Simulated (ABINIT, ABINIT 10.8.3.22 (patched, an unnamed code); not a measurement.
**AlN (F-43m): one start, several treatments of the self-energy**

Aim: compare treatments of exchange, screening and correlation for the gap of AlN (F-43m).

Main program and level: ABINIT 10.8.3.22 (patched build); PBE and many-body steps on it, plane waves.

**1. The starting structure**

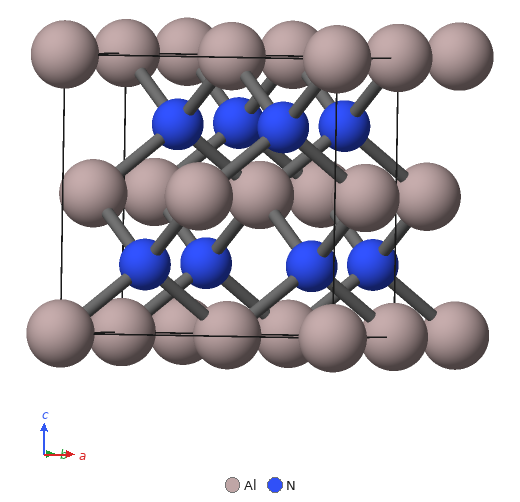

The starting structure, seen slightly off an axis (aluminium light grey, nitrogen blue). 1×2×1 cells are drawn. This picture shows the conventional cell, with its axes. Bonds to atoms that aren't drawn are left out. Some periodic images of atoms are drawn too.

The cell and positions are those that the Materials Project relaxed with its own functionals (PBE, PBE+U or r2SCAN), kept fixed. This is not the form that AlN usually takes at ambient conditions.

**2. Empty states on the mesh, 6×6×6 mesh, 72 bands**

This step: ABINIT 10.8.3.22 (patched build); DFT, PBE, plane waves, norm-conserving pseudopotentials.

The sums over transitions need many empty states on a uniform mesh; this step solves for them.

run.abi

```
acell 3*1.0 Angstrom
rprim 
  -0.000000000000 2.183993559600 2.183993559600
  2.183993559600 -0.000000000000 2.183993559600
  2.183993559600 2.183993559600 -0.000000000000
ntypat 2
znucl 13 7
natom 2
typat 1 2
xred 
  0.000000000000 0.000000000000 0.000000000000
  0.750000000000 0.750000000000 0.750000000000
pp_dirpath "pseudos"
pseudos "Al.upf, N.upf"
ecut 36
ngkpt 6 6 6
nshiftk 1
shiftk 0 0 0
kptopt 1
chksymbreak 0
iscf -2
irdden 1
istwfk *1
nband 72
nbdbuf 6
tolwfr 1e-09
nstep 60
prtvol 0
indata_prefix "in"
outdata_prefix "out"
tmpdata_prefix "tmp"
```

Command:

```console
$ abinit run.abi > log
```

Numbers of over 12 decimals in the logs are rounded to 6 here.

The log of the run:

```text
.Version 10.8.3.22 of ABINIT. v10.8.2 released Aug 2026.

 Symmetries : space group F-4 3 m (#216); Bravais cF (face-center cubic)
[... echo of the input left out ...]
== DATASET  1 ==================================================================
-   mpi_nproc: 1, omp_nthreads: -1 (-1 if OMP is not activated)

--- !DatasetInfo
iteration_state: {dtset: 1, }
dimensions: {natom: 2, nkpt: 16, mband: 72, nsppol: 1, nspinor: 1, nspden: 1, mpw: 1464, }
cutoff_energies: {ecut:  36.0, pawecutdg:  -1.0, }
[...]
3.32521    3.32521    4.00716    4.00716    4.00716    4.01306    4.14161    4.14161
   4.40198    4.40198    4.40198    4.50451    4.67969    4.68073    4.69915    4.69915
 prteigrs : prtvol=0 or 1, do not print more k-points.

== END DATASET(S) ==============================================================
================================================================================

 -outvars: echo values of variables after computation  --------
            nband          72
             nkpt          16
          spgroup         216
 [... the other variables as echoed above ...]

 Calculation completed.
```

It took 30 s on 1 MPI rank of Arm Neoverse V1, shared host; peak memory 0.08 GiB.

This step gave:

```yaml
gap: 3.325 eV
k_of_the_valence_top: 0, 0, 0
k_of_the_conduction_bottom: 0.5, 0.5, 0
least_direct_gap: 4.192 eV
k_points_computed: 16
lowest_point_of_the_top_converged_band_above_the_valence_top: 106.1802 eV
```

On this mesh the gap is 3.325 eV.

The density comes from a self-consistent run that is not shown.

**3. Screening, 6×6×6 mesh, 29 bands, screening to 141.5 eV**

The RPA dielectric matrix is built and inverted for each q.

This step: RPA screening on PBE, plane waves, norm-conserving pseudopotentials.

Changes to run.abi since step 2:

```diff
@@ -20,10 +20,11 @@
 chksymbreak 0
-iscf -2
-irdden 1
 istwfk *1
-nband 72
-nbdbuf 6
-tolwfr 1e-09
-nstep 60
-prtvol 0
+occopt 1
+irdwfk 1
+optdriver 3
+nband 29
+ecuteps 5.2
+inclvkb 2
+awtr 1
+symchi 1
 indata_prefix "in"
```

Command:

```console
$ abinit run.abi > log
```

The log of the run:

```text
.Version 10.8.3.22 of ABINIT. v10.8.2 released Aug 2026.

 Symmetries : space group F-4 3 m (#216); Bravais cF (face-center cubic)
[... echo of the input left out ...]
== DATASET  1 ==================================================================
-   mpi_nproc: 1, omp_nthreads: -1 (-1 if OMP is not activated)

--- !DatasetInfo
iteration_state: {dtset: 1, }
dimensions: {natom: 2, nkpt: 16, mband: 29, nsppol: 1, nspinor: 1, nspden: 1, mpw: 1464, }
cutoff_energies: {ecut:  36.0, pawecutdg:  -1.0, }
electrons: {nelect:   8.00000000E+00, charge:   0.00000000E+00, occopt:   1.00000000E+00, tsmear:   1.00000000E-02, }

 SCREENING: Calculation of the susceptibility and dielectric matrices

 Based on a program developped by R.W. Godby, V. Olevano, G. Onida, and L. Reining.
 Incorporated in ABINIT by V. Olevano, G.-M. Rignanese, and M. Torrent.
.Using double precision arithmetic ; gwpc =  8

[... cell and pseudopotentials left out ...]
--------------------------------------------------------------------------------

 ==== K-mesh for the wavefunctions ====
 Number of points in the irreducible wedge :    16
[... list of points left out ...]
 Together with 24 symmetry operations and time-reversal symmetry
 yields   216 points in the full Brillouin Zone.

 ==== Q-mesh for the screening function ====
 Number of points in the irreducible wedge :    16
[... list of points left out ...]
 Together with 24 symmetry operations and time-reversal symmetry
 yields   216 points in the full Brillouin Zone.

 setmesh: FFT mesh size selected  =    24x   24x   24
          total number of points  =        13824

 vcoul_init : cutoff-mode = AUXILIARY_FUNCTION
 q-points for optical limit:   1
     1)      0.000010    0.000020    0.000030

- screening: taking advantage of time-reversal symmetry
- Maximum band index for partially occupied states nbvw = 4
- Remaining bands to be divided among processors   nbcw = 25
- Number of bands treated by each node ~25

 Number of electrons calculated from density =    8.0000; Expected =    8.0000
 average of density, n =  0.056900
 r_s =    1.6129
 omega_plasma =   23.0097 [eV]

 calculating chi0 at frequencies [eV] :
  1    0.000000E+00    0.000000E+00
  2    0.000000E+00    2.300966E+01

--------------------------------------------------------------------------------
  q-point number  1        q = ( 0.000000, 0.000000, 0.000000) [r.l.u.]
--------------------------------------------------------------------------------
[... chi0 elements left out ...]
 For q-point:  0.000010 0.000020 0.000030
  dielectric constant =   4.3687
  dielectric constant without local fields =   4.7931

  Average fulfillment of the sum rule on Im[epsilon] for q-point    1 :     55.30  [%]
[... wings left out ...]
  q-point number  2        q = ( 0.166667, 0.000000, 0.000000) [r.l.u.]
--------------------------------------------------------------------------------
[... chi0 elements left out ...]
  Average fulfillment of the sum rule on Im[epsilon] for q-point    2 :     82.16  [%]

 [... 14 further q-points ...]
```

Run time: 25 s. Hardware: 1 MPI rank; peak memory 0.17 GiB.

This step gave:

```yaml
eps_infinity_with_local_fields_on_this_mesh_along_the_program_s_q_direction: 4.369
the_same_without_local_fields: 4.793
plasma_frequency: 23.01 eV
plane_waves_in_the_screening_matrix: 65
```

Local fields lower ε∞ by 9 %.

**4. G0W0, Godby-Needs plasmon pole**

The self-energy is evaluated for the states that the input lists, and the levels follow from it, in one-shot runs by the linearised quasiparticle equation.

This step: G0W0 on PBE, plane waves, norm-conserving pseudopotentials.

Changes to run.abi since step 3:

```diff
@@ -23,8 +23,17 @@
 irdwfk 1
-optdriver 3
+optdriver 4
 nband 29
+gwcalctyp 0
+ecutsigx 36
+symsigma 1
+nkptgw 2
+kptgw 
+  0.0000000000 0.0000000000 0.0000000000
+  0.5000000000 0.5000000000 0.0000000000
+bdgw 
+  2 8
+  3 6
 ecuteps 5.2
-inclvkb 2
-awtr 1
-symchi 1
+irdscr 1
+ppmodel 1
 indata_prefix "in"
```

Command:

```console
$ abinit run.abi > log
```

The log of the run:

```text
.Version 10.8.3.22 of ABINIT. v10.8.2 released Aug 2026.

 Symmetries : space group F-4 3 m (#216); Bravais cF (face-center cubic)
[... echo of the input left out ...]
== DATASET  1 ==================================================================
-   mpi_nproc: 1, omp_nthreads: -1 (-1 if OMP is not activated)

--- !DatasetInfo
iteration_state: {dtset: 1, }
dimensions: {natom: 2, nkpt: 16, mband: 29, nsppol: 1, nspinor: 1, nspden: 1, mpw: 1464, }
cutoff_energies: {ecut:  36.0, pawecutdg:  -1.0, }
electrons: {nelect:   8.00000000E+00, charge:   0.00000000E+00, occopt:   1.00000000E+00, tsmear:   1.00000000E-02, }

 SIGMA: Calculation of the GW corrections

 Based on a program developped by R.W. Godby, V. Olevano, G. Onida, and L. Reining.
 Incorporated in ABINIT by V. Olevano, G.-M. Rignanese, and M. Torrent.
.Using double precision arithmetic ; gwpc =  8

[... cell and pseudopotentials left out ...]
--------------------------------------------------------------------------------

 ==== K-mesh for the wavefunctions ====
 Number of points in the irreducible wedge :    16
[... list of points left out ...]
 Together with 24 symmetry operations and time-reversal symmetry
 yields   216 points in the full Brillouin Zone.

 ==== Q-mesh for screening function ====
 Number of points in the irreducible wedge :    16
[... list of points left out ...]
 Together with 24 symmetry operations and time-reversal symmetry
 yields   216 points in the full Brillouin Zone.

 vcoul_init : cutoff-mode = AUXILIARY_FUNCTION
 q-points for optical limit:   1
     1)      0.000010    0.000020    0.000030
 setmesh: FFT mesh size selected  =    32x   32x   32
          total number of points  =        32768

 Number of electrons calculated from density =    8.0000; Expected =    8.0000
 average of density, n =  0.056900
 r_s =    1.6129
 omega_plasma =   23.0097 [eV]

 === KS Band Gaps ===
  >>>> For spin  1
   Minimum direct gap =   4.1921 [eV], located at k-point      :   0.0000  0.0000  0.0000
   Fundamental gap    =   3.3248 [eV], Top of valence bands at :   0.0000  0.0000  0.0000
                                       Bottom of conduction at :   0.5000  0.5000  0.0000
 SIGMA fundamental parameters:
 PLASMON POLE MODEL  1
 number of plane-waves for SigmaX                 1459
 number of plane-waves for SigmaC and W             65
 number of plane-waves for wavefunctions          1459
 number of bands                                    29
 number of independent spin polarizations            1
 number of spinorial components                      1
 number of k-points in IBZ                          16
 number of q-points in IBZ                          16
 number of symmetry operations                      24
 number of k-points in BZ                          216
 number of q-points in BZ                          216
 number of frequencies for dSigma/dE                 9
 frequency step for dSigma/dE [eV]                0.25
 number of omega for Sigma on real axis              0
 max omega for Sigma on real axis  [eV]           0.00
 zcut for avoiding poles [eV]                     0.10

 EPSILON^-1 parameters (SCR file):
 dimension of the eps^-1 matrix on file             65
 dimension of the eps^-1 matrix used                65
 number of plane-waves for wavefunctions          1459
 number of bands                                    29
 number of q-points in IBZ                          16
 number of frequencies                               2
 number of real frequencies                          1
 number of imag frequencies                          1

 matrix elements of self-energy operator (all in [eV])

 Perturbative Calculation

--- !SelfEnergy_ee
iteration_state: {dtset: 1, }
kpoint     : [   0.000,    0.000,    0.000, ]
spin       : 1
KS_gap     :    4.192
QP_gap     :    5.440
Delta_QP_KS:    1.248
data: !SigmaeeData |
     Band     E0 <VxcDFT>   SigX SigC(E0)      Z dSigC/dE  Sig(E)    E-E0       E
        2   5.159 -16.959 -20.996   3.530   0.791  -0.264 -17.360  -0.400   4.758
        3   5.159 -16.959 -20.996   3.530   0.791  -0.264 -17.360  -0.400   4.758
        4   5.159 -16.959 -20.996   3.530   0.791  -0.264 -17.360  -0.400   4.758
        5   9.351 -12.531  -8.056  -3.441   0.820  -0.220 -11.683   0.848  10.199
        6  17.748  -9.892  -4.092  -4.673   0.816  -0.226  -8.972   0.920  18.668
        7  17.748  -9.892  -4.092  -4.673   0.816  -0.226  -8.972   0.920  18.668
        8  17.748  -9.892  -4.092  -4.673   0.816  -0.226  -8.972   0.920  18.668

--- !SelfEnergy_ee
iteration_state: {dtset: 1, }
kpoint     : [   0.500,    0.500,    0.000, ]
spin       : 1
KS_gap     :    5.100
QP_gap     :    6.411
Delta_QP_KS:    1.311
data: !SigmaeeData |
     Band     E0 <VxcDFT>   SigX SigC(E0)      Z dSigC/dE  Sig(E)    E-E0       E
        3   3.383 -15.432 -20.146   3.746   0.786  -0.271 -16.193  -0.761   2.622
        4   3.383 -15.432 -20.146   3.746   0.786  -0.271 -16.193  -0.761   2.622
        5   8.483  -9.206  -5.016  -3.532   0.837  -0.195  -8.656   0.550   9.033
        6  13.810  -9.461  -4.383  -4.062   0.839  -0.192  -8.608   0.852  14.663

== END DATASET(S) ==============================================================
================================================================================

 -outvars: echo values of variables after computation  --------
           etotal      0.0000000000E+00
            nband          29
             nkpt          16
          spgroup         216
 [... the other variables as echoed above ...]

 Calculation completed.
```

It took 4.5 s on 1 MPI rank; peak memory 0.18 GiB.

This step gave:

| Quantity | Value |
| --- | --- |
| G0W0 gap on the points computed | 4.275 eV |
| starting gap on the mesh | 3.325 eV |
| k of the valence top | 0, 0, 0 |
| k of the conduction bottom | 0.5, 0.5, 0 |
| Z at the valence top | 0.791 |
| Z at the conduction bottom | 0.837 |
| least direct G0W0 gap on the computed points | 5.441 eV |

The gap on the mesh goes from 3.32 eV to 4.27 eV, a correction of +0.95 eV.

**5. G0W0, Hybertsen-Louie plasmon pole**

Changes to run.abi since step 4:

```diff
@@ -37,3 +37,3 @@
 irdscr 1
-ppmodel 1
+ppmodel 2
 indata_prefix "in"
```

Command:

```console
$ abinit run.abi > log
```

The log of the run:

```text
.Version 10.8.3.22 of ABINIT. v10.8.2 released Aug 2026.

 Symmetries : space group F-4 3 m (#216); Bravais cF (face-center cubic)
[... echo of the input left out ...]
== DATASET  1 ==================================================================
-   mpi_nproc: 1, omp_nthreads: -1 (-1 if OMP is not activated)

--- !DatasetInfo
iteration_state: {dtset: 1, }
dimensions: {natom: 2, nkpt: 16, mband: 29, nsppol: 1, nspinor: 1, nspden: 1, mpw: 1464, }
cutoff_energies: {ecut:  36.0, pawecutdg:  -1.0, }
electrons: {nelect:   8.00000000E+00, charge:   0.00000000E+00, occopt:   1.00000000E+00, tsmear:   1.00000000E-02, }

 SIGMA: Calculation of the GW corrections

 Based on a program developped by R.W. Godby, V. Olevano, G. Onida, and L. Reining.
 Incorporated in ABINIT by V. Olevano, G.-M. Rignanese, and M. Torrent.
.Using double precision arithmetic ; gwpc =  8

[... cell and pseudopotentials left out ...]
--------------------------------------------------------------------------------

 ==== K-mesh for the wavefunctions ====
 Number of points in the irreducible wedge :    16
[... list of points left out ...]
 Together with 24 symmetry operations and time-reversal symmetry
 yields   216 points in the full Brillouin Zone.

 ==== Q-mesh for screening function ====
 Number of points in the irreducible wedge :    16
[... list of points left out ...]
 Together with 24 symmetry operations and time-reversal symmetry
 yields   216 points in the full Brillouin Zone.

 vcoul_init : cutoff-mode = AUXILIARY_FUNCTION
 q-points for optical limit:   1
     1)      0.000010    0.000020    0.000030
 setmesh: FFT mesh size selected  =    32x   32x   32
          total number of points  =        32768

 Number of electrons calculated from density =    8.0000; Expected =    8.0000
[...]
number of omega for Sigma on real axis              0
 max omega for Sigma on real axis  [eV]           0.00
 zcut for avoiding poles [eV]                     0.10

 EPSILON^-1 parameters (SCR file):
 dimension of the eps^-1 matrix on file             65
 dimension of the eps^-1 matrix used                65
 number of plane-waves for wavefunctions          1459
 number of bands                                    29
 number of q-points in IBZ                          16
 number of frequencies                               2
 number of real frequencies                          1
 number of imag frequencies                          1

 matrix elements of self-energy operator (all in [eV])

 Perturbative Calculation

--- !SelfEnergy_ee
iteration_state: {dtset: 1, }
kpoint     : [   0.000,    0.000,    0.000, ]
spin       : 1
KS_gap     :    4.192
QP_gap     :    5.440
Delta_QP_KS:    1.248
data: !SigmaeeData |
     Band     E0 <VxcDFT>   SigX SigC(E0)      Z dSigC/dE  Sig(E)    E-E0       E
        2   5.159 -16.959 -20.996   3.292   0.832  -0.202 -17.579  -0.620   4.539
        3   5.159 -16.959 -20.996   3.292   0.832  -0.202 -17.579  -0.620   4.539
        4   5.159 -16.959 -20.996   3.292   0.832  -0.202 -17.579  -0.620   4.539
[...]
--- !SelfEnergy_ee
iteration_state: {dtset: 1, }
kpoint     : [   0.500,    0.500,    0.000, ]
spin       : 1
KS_gap     :    5.100
QP_gap     :    6.534
Delta_QP_KS:    1.434
data: !SigmaeeData |
     Band     E0 <VxcDFT>   SigX SigC(E0)      Z dSigC/dE  Sig(E)    E-E0       E
[...]
5   8.483  -9.206  -5.016  -3.745   0.861  -0.161  -8.822   0.383   8.866
        6  13.810  -9.461  -4.383  -4.228   0.862  -0.159  -8.728   0.732  14.543

== END DATASET(S) ==============================================================
================================================================================

 -outvars: echo values of variables after computation  --------
           etotal      0.0000000000E+00
            nband          29
             nkpt          16
          spgroup         216
 [... the other variables as echoed above ...]

 Calculation completed.
```

It took 4.9 s on 1 MPI rank; peak memory 0.18 GiB.

Numbers from this step:

```
G0W0 gap on the points computed              : 4.327 eV
starting gap on the mesh                     : 3.325 eV
k of the valence top                         : 0, 0, 0
k of the conduction bottom                   : 0.5, 0.5, 0
Z at the valence top                         : 0.832
Z at the conduction bottom                   : 0.861
least direct G0W0 gap on the computed points : 5.440 eV
```

Against G0W0 in ABINIT (6×6×6 mesh, 29 bands, screening to 141.5 eV, Godby-Needs plasmon pole), the gap moves by +0.052 eV.

**6. G0W0, Engel-Farid plasmon pole**

Changes to run.abi since step 5:

```diff
@@ -37,3 +37,3 @@
 irdscr 1
-ppmodel 2
+ppmodel 4
 indata_prefix "in"
```

Command:

```console
$ abinit run.abi > log
```

The log of the run:

```text
.Version 10.8.3.22 of ABINIT. v10.8.2 released Aug 2026.

 Symmetries : space group F-4 3 m (#216); Bravais cF (face-center cubic)
[... echo of the input left out ...]
== DATASET  1 ==================================================================
-   mpi_nproc: 1, omp_nthreads: -1 (-1 if OMP is not activated)

--- !DatasetInfo
iteration_state: {dtset: 1, }
dimensions: {natom: 2, nkpt: 16, mband: 29, nsppol: 1, nspinor: 1, nspden: 1, mpw: 1464, }
cutoff_energies: {ecut:  36.0, pawecutdg:  -1.0, }
[...]
Band     E0 <VxcDFT>   SigX SigC(E0)      Z dSigC/dE  Sig(E)    E-E0       E
[...]
5   8.483  -9.206  -5.016  -3.680   0.848  -0.179  -8.774   0.432   8.915
        6  13.810  -9.461  -4.383  -4.179   0.851  -0.176  -8.696   0.764  14.575

== END DATASET(S) ==============================================================
================================================================================

 -outvars: echo values of variables after computation  --------
           etotal      0.0000000000E+00
            nband          29
             nkpt          16
          spgroup         216
 [... the other variables as echoed above ...]

 Calculation completed.
```

Elapsed: 3.6 s, on 1 MPI rank; peak memory 0.18 GiB.

This step gave:

* G0W0 gap on the points computed: 4.275 eV
* starting gap on the mesh: 3.325 eV
* k of the valence top: 0, 0, 0
* k of the conduction bottom: 0.5, 0.5, 0
* least direct G0W0 gap on the computed points: 5.472 eV

Against G0W0 in ABINIT (6×6×6 mesh, 29 bands, screening to 141.5 eV, Godby-Needs plasmon pole), the gap moves by +0.000 eV.

[end of part 1 of 2]

[Paths, hosts, dates, memory and timing lines, banners, echoed tables and standing remarks are left out of the program output.]

[Logs are printed without paths, hosts, clocks, repeated set-up lines and the standing remarks that a program may print on its own settings, such as how far it seeks lower states.]

[Runs of the session that timed out or met a known fault of the program may be left out.]

[Hosts, paths, dates, database ids (printed as entryN), source tags and the programs' standing remarks are cut or masked in the printed files.]

[G0W0 gaps are taken among the corrected bands and points alone; a level outside them can change the order at an edge.]

[Where the unnamed code stands beside ABINIT at settings called matched, ABINIT's density can come from a denser mesh and the files from another edition; pairs whose starting gaps differed by over 0.03 eV were left out, so agreement reads better than it is.]
